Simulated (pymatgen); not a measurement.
# BaZn₂As₂: X-ray powder diffraction

BaZn₂As₂ (space group I4/mmm, No. 139), a = 4.108 Å and c = 13.622 Å (computed by DFT). What is shown is a simulation from the crystal structure: Cu Kα radiation (1.5418 Å), from 5° to 80°, kinematic theory, the atoms at rest. Lines under 0.5 % of the strongest are left out.

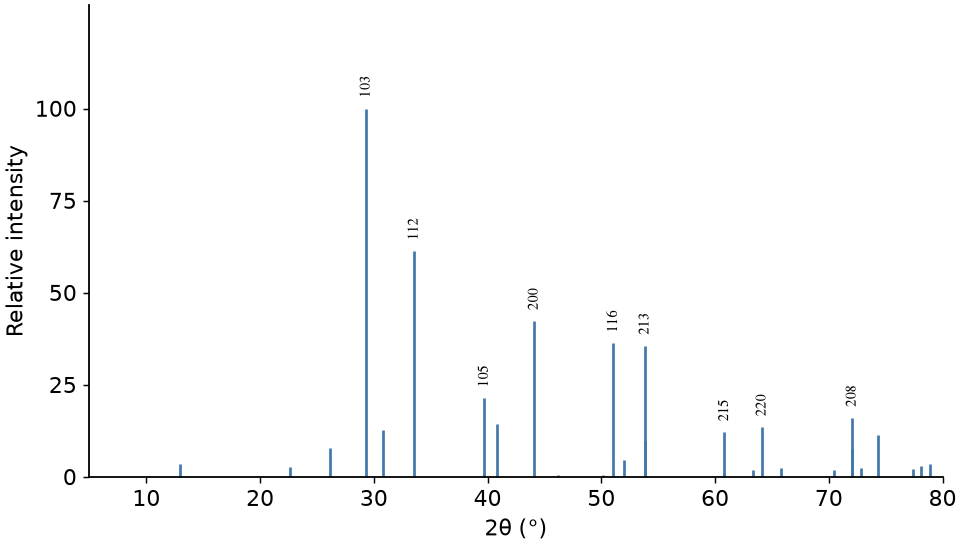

The highest line, (103), stands at 2θ = 29.32° (d = 3.046 Å). The next strongest, (112) at 33.54°, reaches 61 % of it. No line with an odd h + k + l appears, since the cell is body-centred. The first line, (002) at 13.00°, comes from the widest-spaced planes that reflect noticeably, 6.811 Å apart.

The nine strongest lines:

| 2θ (°) | d (Å) | hkl | planes | relative intensity |
| --- | --- | --- | --- | --- |
| 29.32 | 3.046 | 103 | 8 | 100 |
| 33.54 | 2.672 | 112 | 8 | 61 |
| 39.70 | 2.270 | 105 | 8 | 21 |
| 40.83 | 2.210 | 114 | 8 | 14 |
| 44.09 | 2.054 | 200 | 4 | 42 |
| 51.06 | 1.789 | 116 | 8 | 36 |
| 53.84 | 1.703 | 213 | 16 | 36 |
| 64.12 | 1.452 | 220 | 4 | 13 |
| 72.05 | 1.311 | 208 | 8 | 16 |

Run time: 1.5 s on 1 thread of Arm Neoverse V1, shared host (pymatgen, X-ray powder pattern, BaZn2As2).
